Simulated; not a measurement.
# Sr2NiWO6: which magnetic order is lowest

Aim: find out whether Sr2NiWO6 carries moments, and which collinear order costs least.

Method: PBE with U = 6 eV on Ni d; plane-wave spin-polarised DFT, collinear, default PAW files, self-consistent single point.

**What experiment says.**

For Sr2NiWO6, tetragonal B-site ordered double perovskite (solid-state synthesised polycrystal, 1.5 K), “Type-II antiferromagnetic ordering in double perovskite oxide Sr2NiWO6” (2023, arxiv:2303.14370) gives, by neutron powder diffraction, Rietveld refinement: moment (ordered moment per Ni2+) 1.9 ± 0.2 μB.

**1. The structure**

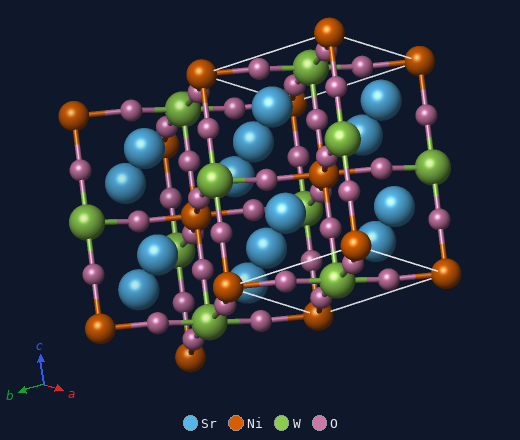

The starting structure, seen from a free direction (strontium blue, nickel orange, tungsten green, oxygen pink). 1×2×1 cells are drawn. This picture shows the conventional cell, with its axes. Some periodic images of atoms are drawn too.

**2. Order 1, typed as ferro +**

The density is converged from the given moments; the state reached depends on that start.

All moments start parallel, the simplest order.

Input file input.yaml:

```yaml
crystal:
  lattice:
    - [-2.77855, 2.77855, 3.95655]
    - [2.77855, -2.77855, 3.95655]
    - [2.77855, 2.77855, -3.95655]
  atoms:
    - { symbol: Sr, position: [0.75, 0.25, 0.5] }
    - { symbol: Sr, position: [0.25, 0.75, 0.5] }
    - { symbol: Ni, position: [0.0, 0.0, 0.0], spin: 2.0 }
    - { symbol: W, position: [0.5, 0.5, 0.0] }
    - { symbol: O, position: [0.227, 0.289, 0.516] }
    - { symbol: O, position: [0.289, 0.773, 0.062] }
    - { symbol: O, position: [0.773, 0.711, 0.484] }
    - { symbol: O, position: [0.711, 0.227, 0.938] }
    - { symbol: O, position: [0.255, 0.255, 0.0] }
    - { symbol: O, position: [0.745, 0.745, 0.0] }
magnetization:
  spin_polarized: true
kpoints:
  mp_grid: { grid: [6, 6, 6] }
hamiltonian:
  xc: pbe
  hubbard: { sites: [{ species: Ni, l: d, u_eff: 6.0 }] }
scf:
  occupations: { method: fermi_dirac, width: 0.1 }
checkpoint:
  write: ground.run
  compress: false
  write_wavefunctions: false
  write_every: 100000
```

Run with:

```bash
> dft run input.yaml --threads 4 --pin off --max-ram 15360MiB --backend cpu --events-out ev --progress --plain --runs-dir out
```

Then come: start 2: antiferro q=(0,0,1/2) +−; order 3, typed as antiferro q=(0,1/2,0) +−; start 4: antiferro q=(1/2,1/2,1/2) +−; run 5 (antiferro q=(0,0,1/2) +−); run 6 (ferro +); energies of the orders; check by the couplings. Settings of the main run: cutoff 420 eV, 6×6×6 k-mesh, Fermi-Dirac occupations, smearing width 0.1 eV, start orbitals atoms.

Q: Predict the largest site moment in that state and net moment a cell in that state.

Of the runs that finished, the antiferromagnetic state from the start «antiferro q=(0,1/2,0) +−» lies lowest, with moments up to 1.70 μB, 13 meV a magnetic atom below the next, another antiferromagnetic state. The moments on Ni change by no more than 1 % between the orders, so they keep their size. The couplings rank the orders as the self-consistent runs do; the largest miss is 0.214 meV, on an order at 13.6 meV.

```
lowest state found                : antiferromagnetic (started as antiferro q=(0,1/2,0) +−)
largest site moment in that state : 1.70 μB
net moment a cell in that state   : 0 μB
next state                        : antiferromagnetic, 12.6 meV a magnetic atom higher
```

Calculation against experiment:

| quantity | measured | PBE with U = 6 eV on Ni d |
| --- | --- | --- |
| moment (Ni) (μB) | 1.9 | 1.70 (-10.6 %) |

Measured values from arxiv:2303.14370 (2023).

How well it matches: The moment is off by -10.6 %. No cell relaxation is part of this session.

Measured cost of this study's runs, whether or not they are used above (PBE+U, spin-polarised, Sr2NiWO6, cutoff 420 eV), all on 4 threads of Arm Neoverse V2, shared host:

| run | atoms | k-mesh | runs | wall time |
| --- | --- | --- | --- | --- |
| SCF | 10 | 6×6×6 | 2 | 27 to 31 s each |
| SCF | 20 | 6×6×3 | 2 | 43 to 71 s each |
| SCF | 20 | 6×3×6 | 1 | 68 s |
| SCF | 20 | 3×6×6 | 1 | 38 s |
| SCF, exchange couplings and bands, from a saved state | 20 | 6×3×6 | 1 | 23 min |

Each time is that of one step. Some steps read the files of earlier runs, which need not all be listed here.

[Logs and program files are shortened in this print: banners, set-up blocks, solver, clock and traceback lines can be left out without a mark of their own.]

[Logs are printed without paths, hosts, clocks, repeated set-up lines and the standing remarks that a program may print on its own settings, such as how far it seeks lower states.]

[Hosts, paths, dates, database ids (printed as entryN), source tags and the programs' standing remarks are cut or masked in the printed files.]

[Where a cell is said to come from a database of computed structures, the database is the Materials Project.]
